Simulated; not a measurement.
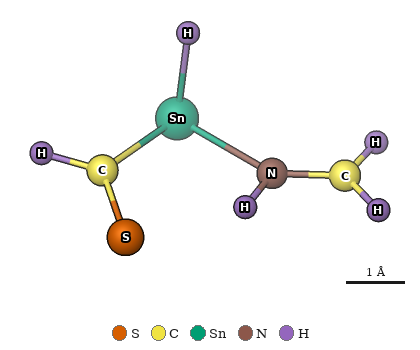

The input geometry (ball-and-stick view, seen at an oblique angle). Sticks mark near contacts. Bond lengths as drawn: C–H 1.09 to 1.10 Å, C–N 1.26 Å, C–S 1.62 Å, C–Sn 2.22 Å, H–N 1.04 Å, H–Sn 1.77 Å and N–Sn 2.26 Å.

# C2H5NSSn: molecular dynamics (part 1 of 2)

C2H5NSSn, computed with RKS BLYP/def2-SVP.

The geometry comes from this level: PBE0-D4/def2-TZVP.

The program's output
```
Functional definition: BLYP
  name "BLYP"
  cite "Becke, Phys. Rev. A 38, 3098 (1988) doi:10.1103/PhysRevA.38.3098"
  cite "Lee, Yang & Parr, Phys. Rev. B 37, 785 (1988) doi:10.1103/PhysRevB.37.785"
  parameter beta = 0.0042
  parameter a = 0.04918
  parameter b = 0.132
  parameter c = 0.2533
  parameter d = 0.349
  exchange = b88_x(beta = beta)
  correlation = lyp_c(a = a, b = b, c = c, d = d)
1274 factors; their error is unknown
mean field evaluation 1: about -20287.2826 eV, gradient 7.5e1 eV
mean field evaluation 2: about -20229.6732 eV, gradient 1.5e2 eV
mean field evaluation 4: about -20299.6332 eV, gradient 2.9e1 eV
mean field evaluation 8: about -20301.6367 eV, gradient 3.0e-1 eV
mean field evaluation 16: about -20301.5767 eV, gradient 5.7e-4 eV
mean field -20301.57669082 eV, -746.0691824846 hartree, gradient 2.7e-5 eV, S^2 0.000000; 0 other end points of the search recorded, 0 dependent functions left out
the calculation of the forces begins
reference -20301.57702100 eV, -746.0691946185 hartree; 31, 31 occupied and 80, 80 virtual orbitals, 1274 factors
md step     0: t =     0.00 fs  T =  1000.0 K  F+E_penalty+E_count = -20301.57669082 eV  E_kin = 1.034080 eV  conserved = -20300.54261082 eV  (32 SCF iters)
these checks for a lower state are left out or cut short: starts, cluster_reference, orbital_swaps, neighbouring_geometries, increment
1274 factors; their error is unknown
mean field -20301.56921885 eV, -746.0689078948 hartree, gradient 1.5e-5 eV, S^2 0.000000; 0 other end points of the search recorded, 0 dependent functions left out
the calculation of the forces begins
reference -20301.56954950 eV, -746.0689200460 hartree; 31, 31 occupied and 80, 80 virtual orbitals, 1274 factors
md step     1: t =     0.50 fs  T =   993.0 K  F+E_penalty+E_count = -20301.56921885 eV  E_kin = 1.026889 eV  conserved = -20300.54232984 eV  (33 SCF iters)
[... from here on the SCF iterations and repeated set-up lines of each step are left out, up to the last step ...]
md step     2: t =     1.00 fs  T =   953.5 K  F+E_penalty+E_count = -20301.52748174 eV  E_kin = 0.985966 eV  conserved = -20300.54151604 eV  (33 SCF iters)
md step     3: t =     1.50 fs  T =   893.0 K  F+E_penalty+E_count = -20301.46389871 eV  E_kin = 0.923384 eV  conserved = -20300.54051442 eV  (33 SCF iters)
md step     4: t =     2.00 fs  T =   825.8 K  F+E_penalty+E_count = -20301.39371419 eV  E_kin = 0.853964 eV  conserved = -20300.53975024 eV  (33 SCF iters)
md step     5: t =     2.50 fs  T =   763.2 K  F+E_penalty+E_count = -20301.32870082 eV  E_kin = 0.789258 eV  conserved = -20300.53944245 eV  (33 SCF iters)
md step     6: t =     3.00 fs  T =   710.2 K  F+E_penalty+E_count = -20301.27384539 eV  E_kin = 0.734361 eV  conserved = -20300.53948446 eV  (32 SCF iters)
md step     7: t =     3.50 fs  T =   666.4 K  F+E_penalty+E_count = -20301.22870910 eV  E_kin = 0.689095 eV  conserved = -20300.53961458 eV  (33 SCF iters)
md step     8: t =     4.00 fs  T =   630.0 K  F+E_penalty+E_count = -20301.19116297 eV  E_kin = 0.651503 eV  conserved = -20300.53965997 eV  (33 SCF iters)
md step     9: t =     4.50 fs  T =   600.0 K  F+E_penalty+E_count = -20301.16004201 eV  E_kin = 0.620425 eV  conserved = -20300.53961726 eV  (33 SCF iters)
md step    10: t =     5.00 fs  T =   576.2 K  F+E_penalty+E_count = -20301.13541109 eV  E_kin = 0.595838 eV  conserved = -20300.53957276 eV  (34 SCF iters)
md step    11: t =     5.50 fs  T =   558.8 K  F+E_penalty+E_count = -20301.11744813 eV  E_kin = 0.577852 eV  conserved = -20300.53959596 eV  (34 SCF iters)
md step    12: t =     6.00 fs  T =   547.1 K  F+E_penalty+E_count = -20301.10547360 eV  E_kin = 0.565785 eV  conserved = -20300.53968816 eV  (33 SCF iters)
md step    13: t =     6.50 fs  T =   539.8 K  F+E_penalty+E_count = -20301.09793440 eV  E_kin = 0.558147 eV  conserved = -20300.53978760 eV  (33 SCF iters)
md step    14: t =     7.00 fs  T =   535.2 K  F+E_penalty+E_count = -20301.09329120 eV  E_kin = 0.553479 eV  conserved = -20300.53981227 eV  (34 SCF iters)
md step    15: t =     7.50 fs  T =   533.3 K  F+E_penalty+E_count = -20301.09119294 eV  E_kin = 0.551478 eV  conserved = -20300.53971507 eV  (33 SCF iters)
md step    16: t =     8.00 fs  T =   535.3 K  F+E_penalty+E_count = -20301.09310495 eV  E_kin = 0.553575 eV  conserved = -20300.53953023 eV  (34 SCF iters)
md step    17: t =     8.50 fs  T =   543.8 K  F+E_penalty+E_count = -20301.10172922 eV  E_kin = 0.562354 eV  conserved = -20300.53937526 eV  (34 SCF iters)
md step    18: t =     9.00 fs  T =   560.7 K  F+E_penalty+E_count = -20301.11922911 eV  E_kin = 0.579840 eV  conserved = -20300.53938897 eV  (34 SCF iters)
md step    19: t =     9.50 fs  T =   585.6 K  F+E_penalty+E_count = -20301.14517184 eV  E_kin = 0.605528 eV  conserved = -20300.53964376 eV  (52 SCF iters)
md step    20: t =    10.00 fs  T =   614.5 K  F+E_penalty+E_count = -20301.17548729 eV  E_kin = 0.635392 eV  conserved = -20300.54009498 eV  (34 SCF iters)
md step    21: t =    10.50 fs  T =   640.7 K  F+E_penalty+E_count = -20301.20318424 eV  E_kin = 0.662583 eV  conserved = -20300.54060085 eV  (34 SCF iters)
md step    22: t =    11.00 fs  T =   657.2 K  F+E_penalty+E_count = -20301.22053476 eV  E_kin = 0.679550 eV  conserved = -20300.54098475 eV  (34 SCF iters)
md step    23: t =    11.50 fs  T =   658.3 K  F+E_penalty+E_count = -20301.22180275 eV  E_kin = 0.680707 eV  conserved = -20300.54109593 eV  (34 SCF iters)
md step    24: t =    12.00 fs  T =   642.7 K  F+E_penalty+E_count = -20301.20552420 eV  E_kin = 0.664650 eV  conserved = -20300.54087390 eV  (34 SCF iters)
md step    25: t =    12.50 fs  T =   614.0 K  F+E_penalty+E_count = -20301.17534474 eV  E_kin = 0.634938 eV  conserved = -20300.54040684 eV  (34 SCF iters)
md step    26: t =    13.00 fs  T =   579.0 K  F+E_penalty+E_count = -20301.13860402 eV  E_kin = 0.598682 eV  conserved = -20300.53992222 eV  (34 SCF iters)
md step    27: t =    13.50 fs  T =   544.7 K  F+E_penalty+E_count = -20301.10292116 eV  E_kin = 0.563268 eV  conserved = -20300.53965301 eV  (34 SCF iters)
md step    28: t =    14.00 fs  T =   515.5 K  F+E_penalty+E_count = -20301.07276587 eV  E_kin = 0.533104 eV  conserved = -20300.53966173 eV  (34 SCF iters)
md step    29: t =    14.50 fs  T =   491.9 K  F+E_penalty+E_count = -20301.04848779 eV  E_kin = 0.508683 eV  conserved = -20300.53980454 eV  (34 SCF iters)
md step    30: t =    15.00 fs  T =   472.3 K  F+E_penalty+E_count = -20301.02830561 eV  E_kin = 0.488427 eV  conserved = -20300.53987858 eV  (34 SCF iters)
md step    31: t =    15.50 fs  T =   455.9 K  F+E_penalty+E_count = -20301.01122146 eV  E_kin = 0.471432 eV  conserved = -20300.53978919 eV  (34 SCF iters)
md step    32: t =    16.00 fs  T =   443.8 K  F+E_penalty+E_count = -20300.99847545 eV  E_kin = 0.458886 eV  conserved = -20300.53958928 eV  (34 SCF iters)
md step    33: t =    16.50 fs  T =   438.6 K  F+E_penalty+E_count = -20300.99289849 eV  E_kin = 0.453498 eV  conserved = -20300.53940026 eV  (34 SCF iters)
md step    34: t =    17.00 fs  T =   442.8 K  F+E_penalty+E_count = -20300.99721168 eV  E_kin = 0.457896 eV  conserved = -20300.53931546 eV  (34 SCF iters)
md step    35: t =    17.50 fs  T =   457.7 K  F+E_penalty+E_count = -20301.01266888 eV  E_kin = 0.473318 eV  conserved = -20300.53935083 eV  (34 SCF iters)
md step    36: t =    18.00 fs  T =   482.9 K  F+E_penalty+E_count = -20301.03878265 eV  E_kin = 0.499324 eV  conserved = -20300.53945881 eV  (34 SCF iters)
md step    37: t =    18.50 fs  T =   516.8 K  F+E_penalty+E_count = -20301.07395997 eV  E_kin = 0.534377 eV  conserved = -20300.53958261 eV  (33 SCF iters)
md step    38: t =    19.00 fs  T =   557.6 K  F+E_penalty+E_count = -20301.11626492 eV  E_kin = 0.576553 eV  conserved = -20300.53971196 eV  (34 SCF iters)
md step    39: t =    19.50 fs  T =   603.1 K  F+E_penalty+E_count = -20301.16352872 eV  E_kin = 0.623636 eV  conserved = -20300.53989230 eV  (34 SCF iters)
md step    40: t =    20.00 fs  T =   650.4 K  F+E_penalty+E_count = -20301.21269426 eV  E_kin = 0.672518 eV  conserved = -20300.54017638 eV  (34 SCF iters)
md step    41: t =    20.50 fs  T =   694.8 K  F+E_penalty+E_count = -20301.25908931 eV  E_kin = 0.718526 eV  conserved = -20300.54056348 eV  (34 SCF iters)
md step    42: t =    21.00 fs  T =   730.6 K  F+E_penalty+E_count = -20301.29648948 eV  E_kin = 0.755504 eV  conserved = -20300.54098524 eV  (34 SCF iters)
md step    43: t =    21.50 fs  T =   751.2 K  F+E_penalty+E_count = -20301.31818127 eV  E_kin = 0.776838 eV  conserved = -20300.54134279 eV  (34 SCF iters)
md step    44: t =    22.00 fs  T =   751.4 K  F+E_penalty+E_count = -20301.31852843 eV  E_kin = 0.776987 eV  conserved = -20300.54154125 eV  (34 SCF iters)
md step    45: t =    22.50 fs  T =   728.2 K  F+E_penalty+E_count = -20301.29451926 eV  E_kin = 0.753024 eV  conserved = -20300.54149575 eV  (33 SCF iters)
md step    46: t =    23.00 fs  T =   682.7 K  F+E_penalty+E_count = -20301.24711599 eV  E_kin = 0.705974 eV  conserved = -20300.54114208 eV  (33 SCF iters)
md step    47: t =    23.50 fs  T =   620.5 K  F+E_penalty+E_count = -20301.18216204 eV  E_kin = 0.641673 eV  conserved = -20300.54048872 eV  (34 SCF iters)
md step    48: t =    24.00 fs  T =   551.6 K  F+E_penalty+E_count = -20301.11008163 eV  E_kin = 0.570401 eV  conserved = -20300.53968041 eV  (34 SCF iters)
md step    49: t =    24.50 fs  T =   487.9 K  F+E_penalty+E_count = -20301.04355276 eV  E_kin = 0.504575 eV  conserved = -20300.53897786 eV  (34 SCF iters)
these checks for a lower state are left out or cut short: starts, cluster_reference, orbital_swaps, neighbouring_geometries, increment
1274 factors; their error is unknown
mean field -20300.99354353 eV, -746.0477522171 hartree, gradient 2.0e-5 eV, S^2 0.000000; 0 other end points of the search recorded, 0 dependent functions left out
the calculation of the forces begins
reference -20300.99388050 eV, -746.0477646005 hartree; 31, 31 occupied and 80, 80 virtual orbitals, 1274 factors
1274 factors; their error is unknown
mean field evaluation 416: about -20300.9935 eV, gradient 4.7e-2 eV
mean field -20300.99354353 eV, -746.0477522171 hartree, gradient 2.2e-5 eV, S^2 0.000000; 2 other end points of the search recorded, 0 dependent functions left out
the calculation of the forces begins
reference -20300.99388050 eV, -746.0477646005 hartree; 31, 31 occupied and 80, 80 virtual orbitals, 1274 factors
md step    50: t =    25.00 fs  T =   439.9 K  F+E_penalty+E_count = -20300.99354353 eV  E_kin = 0.454925 eV  conserved = -20300.53861894 eV  (50 SCF iters)
```

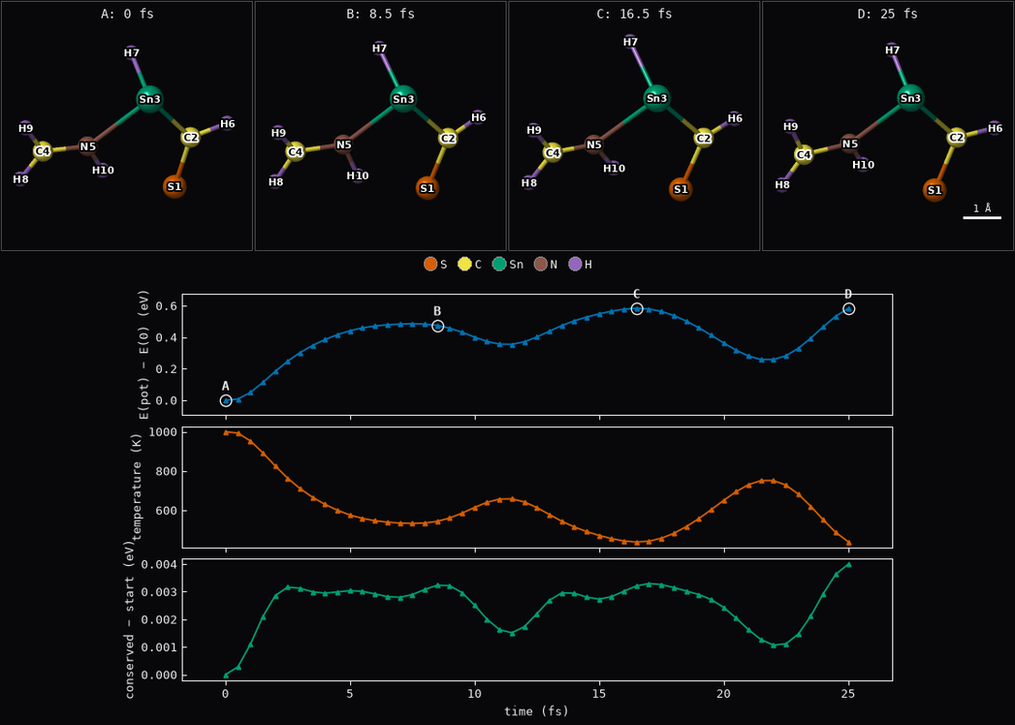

Frames of the molecular dynamics (ball-and-stick, seen at a tilt) above the curves, on which the letters mark them. The trajectory kept here has 51 frames over 25 fs. The temperature starts at 1000 K, ranges from 439 to 1000 K and averages 566 K over the second half. The potential energy ends 0.583 eV above its first value. The conserved quantity stays within 0.004 eV. After an unweighted best fit of the last frame on the first, the root-mean-square displacement is 0.19 Å.

The run behind this (10 atoms in its input) took 66 s (wall time) on 4 threads of Arm Neoverse V2. Command: `dft run in.yaml --threads 4 --pin off --events-out ev --progress --plain --max-ram 10444MiB`. The host was shared, and the program was a development build.
